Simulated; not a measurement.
# Neighbours in KCdF₃, shell by shell

KCdF₃, cubic, space group Pm3̄m (No. 221), with a = 4.385 Å. Cell and atoms were relaxed with PBEsol.

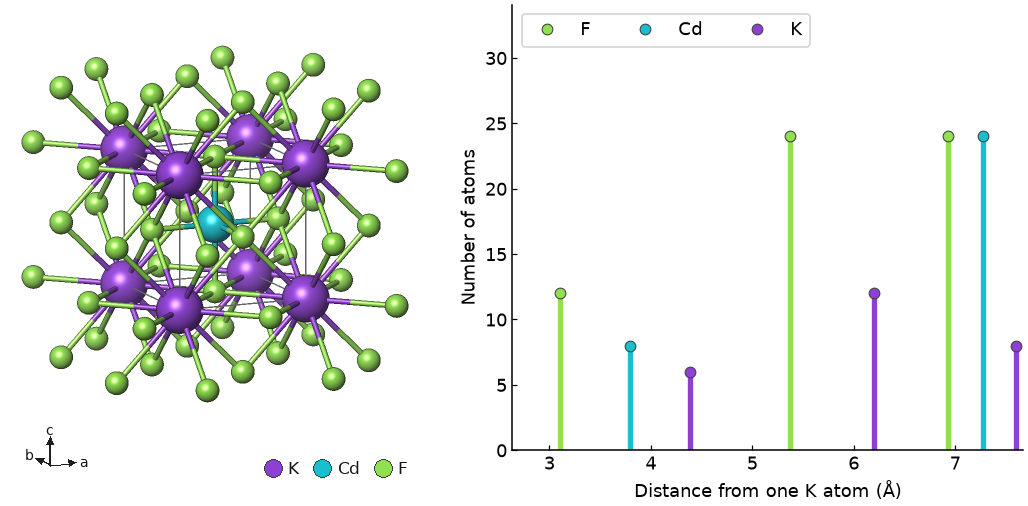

Counting outward from one K, the atoms come in shells: 12 F at 3.10 Å, 8 Cd at 3.80 Å, 6 K at 4.38 Å and 24 F at 5.37 Å. A pair distribution function has its peaks at these distances, each broadened by the atoms' motion. The nearest other K atoms lie 4.38 Å away, 1.41 times as far as the first shell.

| distance (Å) | element | atoms |
| --- | --- | --- |
| 3.101 | F | 12 |
| 3.797 | Cd | 8 |
| 4.385 | K | 6 |
| 5.370 | F | 24 |
| 6.201 | K | 12 |
| 6.933 | F | 24 |
| 7.272 | Cd | 24 |
| 7.595 | K | 8 |

The run says nothing on whether this crystal structure is the stable one.

Run time: 2.8 s on 4 threads of Arm Neoverse V1, shared host (cell relaxation, PBEsol, KCdF3, 5 atoms, k-mesh 6×6×6, cutoff 420 eV).
